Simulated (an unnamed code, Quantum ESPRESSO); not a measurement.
# BeSe (F-43m): third-order response, part 3 of 3

Wanted: vibrational spectra of BeSe (F-43m) from linear and non-linear response.

Quantum ESPRESSO 8.0 development, patched; DFT LDA, scalar-relativistic, plane waves, PseudoDojo norm-conserving pseudopotentials.

So far, mean static dielectric tensor (ions relaxed, fixed cell): step 6 (modes with the sum rule) 7.65. The relaxed cell has a = 5.082 Å (conventional setting).

The database entry behind the starting cell differs from later determinations by our own check (about 1.3 % short), so it need not match the best structure at ambient conditions.

### 8. Sum rules set otherwise (asr no)

Without the rule the raw error of the acoustic modes shows.

dynmat.in reads:

```
&input
   fildyn = 'g.dyn'
   asr = 'no'
   fileig = 'dynmat.eig'
   lperm = .true.
/
```

Command:

```
dynmat.x -in dynmat.in > dynmat.out
```

The program printed:

```text
[banner, memory and clock lines left out]
Program DYNMAT v.8.0dev

     Reading Dynamical Matrix from file g.dyn
     ...Force constants read
     ...epsilon and Z* read
     ...Raman cross sections read
     A direction for q was not specified:TO-LO splitting will be absent

     Polarizability (A^3 units)
     multiply by 0.367774 for Clausius-Mossotti correction (not under assume_isolated = 'mt')
        13.464484   -0.000000   -0.000000
         0.000000   13.464484    0.000000
        -0.000000    0.000000   13.464484

     IR activities are in (D/A)^2/amu units
     Raman activities are in A^4/amu units
     multiply Raman by 0.018295 for Clausius-Mossotti correction (not under assume_isolated = 'mt')

# mode   [cm-1]    [THz]      IR          Raman   depol.fact
    1      0.31    0.0093    0.0001         0.0000    0.7500
    2      0.31    0.0093    0.0001         0.0000    0.7500
    3      0.31    0.0093    0.0001         0.0000    0.7500
    4    523.22   15.6857    6.2527        36.4387    0.7500
    5    523.22   15.6857    6.2527        36.4387    0.7500
    6    523.22   15.6857    6.2527        36.4387    0.7500

Electronic dielectric permittivity tensor (relative, adimensional)
         6.157188   -0.000000   -0.000000
         0.000000    6.157188    0.000000
        -0.000000    0.000000    6.157188

 ... with zone-center polar mode contributions
         7.641987   -0.000000    0.000000
        -0.000000    7.641987   -0.000000
         0.000000   -0.000000    7.641987
```

Read from the output:

| Quantity | Value |
| --- | --- |
| mean static dielectric constant | 7.642 |

Zone-centre frequencies as printed; negative means imaginary. Modes:

| mode | frequency (cm⁻¹) |
| --- | --- |
| 1 | 0.31 |
| 2 | 0.31 |
| 3 | 0.31 |
| 4 | 523.2 |
| 5 | 523.2 |
| 6 | 523.2 |

Against the first rule no mode moves by more than 0.4 cm⁻¹.

### 9. The LO-TO splitting (1 0 0)

A longitudinal polar mode sets up a macroscopic field that stiffens it; the term hangs on the direction from which q goes to zero.

dynmat.in reads:

```
&input
   fildyn = 'g.dyn'
   asr = 'simple'
   fileig = 'dynmat.eig'
   q(1) = 1.0
   q(2) = 0.0
   q(3) = 0.0
/
```

Command:

```
dynmat.x -in dynmat.in > dynmat.out
```

The program printed:

```text
[banner, memory and clock lines left out]
Program DYNMAT v.8.0dev

     Reading Dynamical Matrix from file g.dyn
     ...Force constants read
     ...epsilon and Z* read
     ...Raman cross sections read

     Polarizability (A^3 units)
     multiply by 0.367774 for Clausius-Mossotti correction (not under assume_isolated = 'mt')
        13.464484   -0.000000   -0.000000
         0.000000   13.464484    0.000000
        -0.000000    0.000000   13.464484

     IR activities are in (D/A)^2/amu units
     Raman activities are in A^4/amu units
     multiply Raman by 0.018295 for Clausius-Mossotti correction (not under assume_isolated = 'mt')

# mode   [cm-1]    [THz]      IR          Raman   depol.fact
    1     -0.00   -0.0000    0.0000         0.0000    0.7500
    2     -0.00   -0.0000    0.0000         0.0000    0.7500
    3      0.00    0.0000    0.0000         0.0000    0.7500
    4    523.23   15.6859    6.3029        36.4387    0.7500
    5    523.23   15.6859    6.3029        36.4387    0.7500
    6    583.36   17.4888    6.3029        36.4387    0.7500
```

Read from the output:

- highest mode moved by the LO-TO term: 583.4 cm⁻¹

Zone-centre frequencies as printed; negative means imaginary. Modes:

| mode | frequency (cm⁻¹) |
| --- | --- |
| 1 | 0 |
| 2 | 0 |
| 3 | 0 |
| 4 | 523.2 |
| 5 | 523.2 |
| 6 | 583.4 |

The field moves one mode, from 523 to 583 cm⁻¹; the others stay.

### 10. A second program

A second program on the same cell, potentials, cutoff and meshes tests the implementation of the phonon response, not its convergence. Its field response is summed in its own way. Its k mesh is centred on Γ.

This step: DFT LDA, scalar-relativistic, plane waves, PseudoDojo norm-conserving pseudopotentials (unnamed code).

input.yaml reads:

```yaml
crystal:
  lattice:
    - [-2.5408881403, 0.0, 2.5408881403]
    - [0.0, 2.5408881403, 2.5408881403]
    - [-2.5408881403, 2.5408881403, 0.0]
  atoms:
    - { symbol: Be, position: [0.0, 0.0, 0.0] }
    - { symbol: Se, position: [0.25, 0.25, 0.25] }
kpoints:
  mp_grid: { grid: [8, 8, 8] }
hamiltonian:
  xc: lda
  pseudopotentials: { kind: nc, accuracy: standard }
scf:
  occupations: { method: fixed }
output:
  eigenvalues: true
basis:
  ecutwfc: 1197.301
phonons:
  method: dfpt
  dielectric: true
  rigid_motions: translations
  raman: true
```

Command:

```
dft run input.yaml --threads 2 --pin off --max-ram 4096MiB --backend cpu --events-out ev --progress --plain --runs-dir out
```

The program printed:

```text
Engine: dft, x86_64-unknown-linux-gnu
Pseudopotentials: kind: nc
Pseudopotential: Be, nc, valence charge 4, recommended cutoff 1197.300995 eV (normal), Be.nc.paw (PseudoDojo's, or run here from an input of PseudoDojo's; its table is named by hamiltonian.pseudopotentials.accuracy)
Pseudopotential: Se, nc, valence charge 16, recommended cutoff 1170.089609 eV (normal), Se.nc.paw (PseudoDojo's, or run here from an input of PseudoDojo's; its table is named by hamiltonian.pseudopotentials.accuracy)
Functional definition: SPW92
  exchange = slater_x
  correlation = pw_c
Crystal: 2 atoms, lattice volume = 32.809 Å³
Basis set: ecut = 1197.301 eV, 3119 PW (Γ), exchange–correlation on 90×90×90 points (8 copies of the dense FFT grid, shifted against one another)
Bands: 14, of which v1, the nominal top of the filled ones, is band 10 counted from 1 (9 counted from 0)
Symmetry: 24 space group operations
k-points: 95 of 512 (irreducible under 4 space group operations, time reversal used)
Non-local potential: Be, projectors of the file, l = 0: 2, l = 1: 2
Non-local potential: Se, projectors of the file, l = 0: 2, l = 1: 2, l = 2: 2
Initial density: superposition of atomic densities (chi_scale 0.1, normalization cell, long waves kept (reshape's long-wave potential 0.00 eV rms))
Initial wavefunctions: pseudopotential atomic-orbital guess
Functional: x = slater, c = lda
SCF iter   1: F=—  HF=-3675.834264 eV  |F-HF|=—  |Δ(HF+E_count)|=         —  Δρ=4.82e-2  dr2=8.68e-1  ethr=3.10e-3  ⟨swp⟩=5.0  Hψ=7071  notcnv=0  defer=166
preconditioner: auto → none  [insulator: Δε(μ)=2.453 eV  Ē_g=12.174 eV  n_scr=14 (ndim 8)  ℏωp=18.3 eV  f_vac=0.000  ε∞_Penn≈3.3]
SCF iter   2: F=—  HF=-3675.518190 eV  |F-HF|=—  |Δ(HF+E_count)|=   3.16e-1  Δρ=1.72e-2  dr2=8.00e-2  ethr=3.10e-3  ⟨swp⟩=3.0  Hψ=2514  notcnv=0  defer=169
SCF iter   3: F=—  HF=-3675.495267 eV  |F-HF|=—  |Δ(HF+E_count)|=   2.29e-2  Δρ=5.04e-3  dr2=3.87e-3  ethr=4.00e-4  ⟨swp⟩=2.5  Hψ=1930  notcnv=0  defer=176
SCF iter   4: F=—  HF=-3675.494733 eV  |F-HF|=—  |Δ(HF+E_count)|=   5.33e-4  Δρ=1.42e-3  dr2=2.06e-4  ethr=1.93e-5  ⟨swp⟩=3.0  Hψ=2112  notcnv=0  defer=182
SCF iter   5: F=—  HF=-3675.494755 eV  |F-HF|=—  |Δ(HF+E_count)|=   2.24e-5  Δρ=7.43e-5  dr2=4.53e-7  ethr=1.03e-6  ⟨swp⟩=1.0  Hψ=1336  notcnv=0  defer=180
SCF iter   6: F=—  HF=-3675.494814 eV  |F-HF|=—  |Δ(HF+E_count)|=   5.88e-5  Δρ=1.65e-5  dr2=3.03e-8  ethr=2.26e-9  ⟨swp⟩=2.3  Hψ=2219  notcnv=0  defer=158
SCF iter   7: F=—  HF=-3675.494814 eV  |F-HF|=—  |Δ(HF+E_count)|=   5.98e-9  Δρ=4.13e-6  dr2=1.55e-9  ethr=1.51e-10  ⟨swp⟩=2.0  Hψ=2136  notcnv=0  defer=157
SCF iter   8: F=-3675.494814 eV  HF=-3675.494814 eV  |F-HF|=2.50e-11  |Δ(HF+E_count)|=  7.67e-10  Δρ=6.32e-7  dr2=3.62e-11  ethr=1.00e-12  ⟨swp⟩=10.5  Hψ=9485  notcnv=0
SCF 1 converged in 8 iterations: F = -3675.494814 eV  dr2 = 3.62e-11
DFPT response loops at Γ: preconditioner auto → none (the input reference at scf.mixing.eps_inf says where Resta's filter doesn't serve); β = 0.50; Broyden in place of MSR1
── the response to a field inside a basis, on 10×10×10 k-points: an SCF that follows is theirs, and a resumed run solves both again ──
Bands: 11, of which v1, the nominal top of the filled ones, is band 10 counted from 1 (9 counted from 0)
k-points: 110
Initial density: handed on by an earlier stage of this run
Initial wavefunctions: pseudopotential atomic-orbital guess (no wavefunctions were taken with the density)
Eigensolver: Dense (110 Hₖ)
SCF iter   1: F=—  HF=-3675.490809 eV  |F-HF|=—  |Δ(HF+E_count)|=         —  Δρ=9.97e-5  dr2=5.24e-7  ethr=1.00e-1
preconditioner: auto → none  [insulator: Δε(μ)=2.561 eV  Ē_g=9.962 eV  n_scr=14 (ndim 8)  ℏωp=18.3 eV  f_vac=0.011  ε∞_Penn≈4.4]
SCF iter   2: F=—  HF=-3675.490809 eV  |F-HF|=—  |Δ(HF+E_count)|=   1.59e-7  Δρ=4.95e-5  dr2=9.54e-8  ethr=2.62e-9
SCF iter   3: F=—  HF=-3675.490809 eV  |F-HF|=—  |Δ(HF+E_count)|=   7.12e-8  Δρ=9.58e-6  dr2=8.16e-9  ethr=4.77e-10
SCF iter   4: F=-3675.490809 eV  HF=-3675.490809 eV  |F-HF|=5.46e-12  |Δ(HF+E_count)|=  9.09e-10  Δρ=5.22e-7  dr2=1.74e-11  ethr=4.08e-11
SCF 1 converged in 4 iterations: F = -3675.490809 eV  dr2 = 1.74e-11
DFPT response loops at Γ: mixed as the last ones told, above
DFPT response loops at Γ: mixed as the last ones told, above
WARN: field response: ε∞ stands inside a basis, on 10×10×10 points; the force constants stand on the 8×8×8 k-mesh, whose period is 13.91 times the interband length at k = (0.0000, 0.0000, 0.0000), direct gap 4.434 eV, under 14: take them and everything formed from them as unconverged, and compare with a denser kpoints.mp_grid
SCF converged after 8 iterations
Free energy (F): -3675.494814 eV
Harris-Foulkes:  -3675.494814 eV  (|F-HF|=2.50e-11)
Internal energy: -3675.494814 eV  (E = F + TS)
E sigma→0 (E₀):  -3675.494814 eV
Fermi energy:    7.786038 eV
--- Per-component energies (eV) ---
  E_band       = -553.111601
  E_kinetic    = 2364.804796
  E_local      = -2847.155654  (includes V_loc(G=0)·N_el)
  E_nonlocal   = -1609.348257
  E_hartree    = 1041.803178
  E_xc         = -713.311070
  E_vxc        = -545.018909  (∫ρ·V_xc dr)
  E_ewald      = -1912.287807
  E_smearing   = -0.000000  (= −TS)
  E_closure    = 0.000000  (closes the sum)
  Σ components = -3675.494814   (vs F -3675.494814, Δ=0.00e0)
--- Band table (eV; the first three rows and the last of 95) ---
  k-point 0: bands = [... 6 lower, -6.2909, 7.7860, 7.7860, 7.7860, 12.2204, 12.7454, 12.7454, 12.7454]
  k-point 1: bands = [... 6 lower, -6.1303, 6.4147, 7.5612, 7.5612, 12.3499, 13.1116, 13.1116, 14.0240]
  k-point 2: bands = [... 6 lower, -5.6919, 4.2406, 7.1242, 7.1242, 12.2869, 13.6730, 13.6730, 16.2382]
  k-point 94: bands = [... 6 lower, -4.3864, 2.5392, 4.9909, 4.9909, 10.1911, 11.9412, 19.6701, 19.6701]
--- Phonons (Γ-DFPT): 2 representative perturbations + reference, on 95 of 512 k-points (Σ response iterations 6) ---
  k mesh reduced under 4 symmetry operations, with k and −k counted as one. Each operation leaves every solved perturbation unchanged. A smaller set is not considered because the run solves the response to a homogeneous field
  ASR residual: 9.145e-4 → 0.000e0 eV/Å²; symmetrization residual: 1.033e-5 eV/Å²
  ASR residual per site (eV/Å²): 6.26e-5 9.14e-4
  Γ frequencies (cm⁻¹): 0.00 0.00 0.00 523.22 523.22 523.22
  ε∞ (high-frequency dielectric tensor):
        6.098617     0.000000     0.000000
        0.000000     6.098617     0.000000
        0.000000     0.000000     6.098617
  ε⁰ (static dielectric tensor: ions relaxed, cell fixed):
        7.582215     0.000000     0.000000
        0.000000     7.582215     0.000000
        0.000000     0.000000     7.582215
  ε⁰ − ε∞ (ionic part):
        1.483598     0.000000     0.000000
        0.000000     1.483598     0.000000
        0.000000     0.000000     1.483598
  softest optical mode at Γ: 523.22 cm⁻¹; the repairs (sum rule, projections) moved no ω² at Γ by more than (2.24 cm⁻¹)²
  Born effective charges Z* (e; rows j = field, columns β = displacement):
    site 0:
         1.48004    0.00000    0.00000
         0.00000    1.48004    0.00000
         0.00000    0.00000    1.48004
    site 1:
        -1.48004   -0.00000   -0.00000
        -0.00000   -1.48004   -0.00000
        -0.00000   -0.00000   -1.48004
  Z* charge neutrality: 9.707e-4 e pre-enforcement
  solved inside a basis spanned on kpoints, on 10×10×10 k-points transformed towards the longest dipole: ε∞ is read to err by 1.6e-2, Z* by 1.8e-2 e (field_mesh: kpoints solves on kpoints); Z* is corrected for what the basis lacks
  Raman tensors (in the event stream and the table raman_tensors.tsv): an entry may err by 1.9e-3 Å², one of the second-order susceptibility by 2.6e-3 pm/V (basis, points and sum rule); their sum over the sites missed zero by 7.296e-5 Å² ahead of its enforcement
  optical modes at Γ without the LO–TO term, one row a degenerate level:
      ω (cm⁻¹)  modes    IR ((D/Å)²/amu)  static Raman (Å⁴/amu)  depolarisation
        523.22      3            18.7427               117.6682           0.750
  optical modes at Γ + LO–TO along q̂ = [1.0000, 0.0000, 0.0000]:
      ω (cm⁻¹)  modes    IR ((D/Å)²/amu)  static Raman (Å⁴/amu)  depolarisation
        523.22      2            12.4951                78.4455           0.750
        583.40      1             6.2476                47.2020           0.750
  optical modes at Γ + LO–TO along q̂ = [0.0000, 1.0000, 0.0000]:
      ω (cm⁻¹)  modes    IR ((D/Å)²/amu)  static Raman (Å⁴/amu)  depolarisation
        523.22      2            12.4951                78.4455           0.750
        583.40      1             6.2476                47.2020           0.750
  optical modes at Γ + LO–TO along q̂ = [0.0000, 0.0000, 1.0000]:
      ω (cm⁻¹)  modes    IR ((D/Å)²/amu)  static Raman (Å⁴/amu)  depolarisation
        523.22      2            12.4951                78.4455           0.750
        583.40      1             6.2476                47.2020           0.750
```

Wall time 2.7 min (2 threads); peak memory 1.1 GiB.

Numbers from this step:

```
sum-rule residual before enforcement             : 9.14e-4 eV/Å²
miss of the charge sum rule                      : 9.71e-4 e
estimated error of the dielectric tensor         : 0.01626
estimated error of the Born charges              : 0.01752 e
mean high-frequency dielectric constant          : 6.099
largest Born charge in size (third of the trace) : 1.48 e
mean static dielectric constant                  : 7.582
```

Transverse modes. Infrared lines, with heights relative to the strongest:

| position (cm⁻¹) | label | IR intensity ((D/Å)²/amu), degenerate modes summed, relative |
| --- | --- | --- |
| 523 | T2 | 100 |

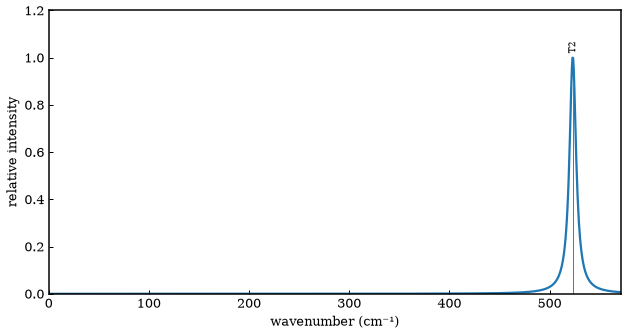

The infrared spectrum, broadened with Lorentzians of width 8 cm⁻¹; bars mark the lines.

Activity x (w_L - w)^4 (n + 1)/w, 532 nm, 300 K. Raman lines, with heights relative to the strongest:

| position (cm⁻¹) | label | Stokes intensity, strongest 100 |
| --- | --- | --- |
| 523 | T2 | 100 |

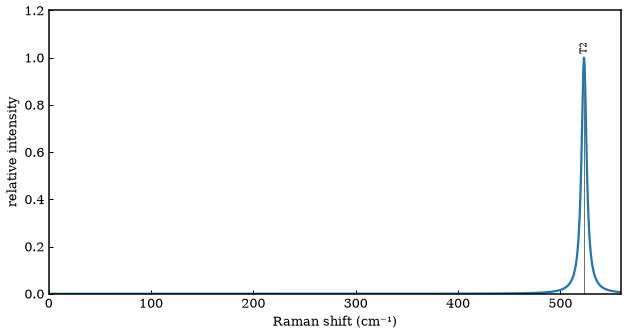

The Raman spectrum, broadened with Lorentzians of width 6 cm⁻¹; bars mark the lines.

The log warns that the force constants on this k mesh are to be taken as unconverged.

### 11. Side by side: QE PseudoDojo and the unnamed code, PseudoDojo

Worked out from the results:

```
root-mean-square difference : 0.01 cm⁻¹
largest difference          : 0.01 cm⁻¹
```

Frequencies side by side, by row:

| q (reciprocal lattice) | mode | QE PseudoDojo (cm⁻¹) | unnamed code, PseudoDojo (cm⁻¹) |
| --- | --- | --- | --- |
| 0 0 0 | 1 | 0 | 0 |
| 0 0 0 | 2 | 0 | 0 |
| 0 0 0 | 3 | 0 | 0 |
| 0 0 0 | 4 | 523.2 | 523.2 |
| 0 0 0 | 5 | 523.2 | 523.2 |
| 0 0 0 | 6 | 523.2 | 523.2 |

The two runs side by side. Further quantities:

| quantity | QE PseudoDojo | unnamed code, PseudoDojo |
| --- | --- | --- |
| mean ε∞ | 6.157 | 6.099 |
| largest Born charge in size (e; the first before, the second after the charge sum rule) | 1.494 | 1.48 |
| summed IR intensity ((D/Å)²/amu) | 18.91 | 18.74 |
| summed Raman activity (Å⁴/amu) | 109.3 | 117.7 |

At the zone centre the largest difference (acoustic modes at Γ apart) is 0.002 % of the highest mode; the summed Raman activity differs by 7.1 %.

### 12. What came out

```
space group after relaxation                                           : F-43m
volume per atom                                                        : 16.4 Å³
gap on the k-mesh                                                      : 2.41 eV
highest optical zone-centre mode (no LO-TO term)                       : 523.2 cm⁻¹
highest mode moved by the LO-TO term                                   : 583.4 cm⁻¹
mean high-frequency dielectric constant                                : 6.16
largest Born charge in size (third of the trace)                       : 1.49 e
mean static dielectric constant                                        : 7.65
imaginary optical modes at the zone centre (no q mesh in this session) : none
largest difference from the unnamed code, PseudoDojo                             : 0.01 cm⁻¹
```

The largest Raman activity of BeSe (F-43m) lies at 523 cm⁻¹ and the strongest infrared line at 523 cm⁻¹ (transverse modes). At the LDA level the optical modes of BeSe (F-43m) at the zone centre (no LO-TO term) lie at 523 cm⁻¹. Along the directions run, the highest mode that the macroscopic field moves lies at 583 cm⁻¹. Lattice motion raises the mean dielectric constant from 6.157 to 7.654. The Born charge of Be is 1.479 e against a formal charge of +2: moving the atom carries less polarisation than a rigid ion would, as is usual in tetrahedral, largely covalent crystals. The Lyddane-Sachs-Teller relation holds: (ωLO/ωTO)² is 1.24 and ε₀/ε∞ is 1.24. QE PseudoDojo and the unnamed code, PseudoDojo agree to 0.01 cm⁻¹ (0.002 % of the highest mode compared) on all solved modes but the acoustic ones at Γ, without the LO-TO term. These are harmonic frequencies at zero temperature: anharmonic shifts and linewidths and thermal expansion are left out. The unnamed code's log warns that force constants on this k mesh are to be taken as unconverged, an error that the frequencies of both programs share. The build is a development version in which the Raman tensors of release 7.5 are mended; dynmat.x leaves out the electro-optic term of LO lines.

[Host names and launcher messages were left out of these logs when they were recorded.]

[Logs are printed without paths, hosts, clocks, repeated set-up lines and the standing remarks that a program may print on its own settings, such as how far it seeks lower states.]

[Hosts, paths, dates, database ids (printed as entryN), source tags and the programs' standing remarks are cut or masked in the printed files.]
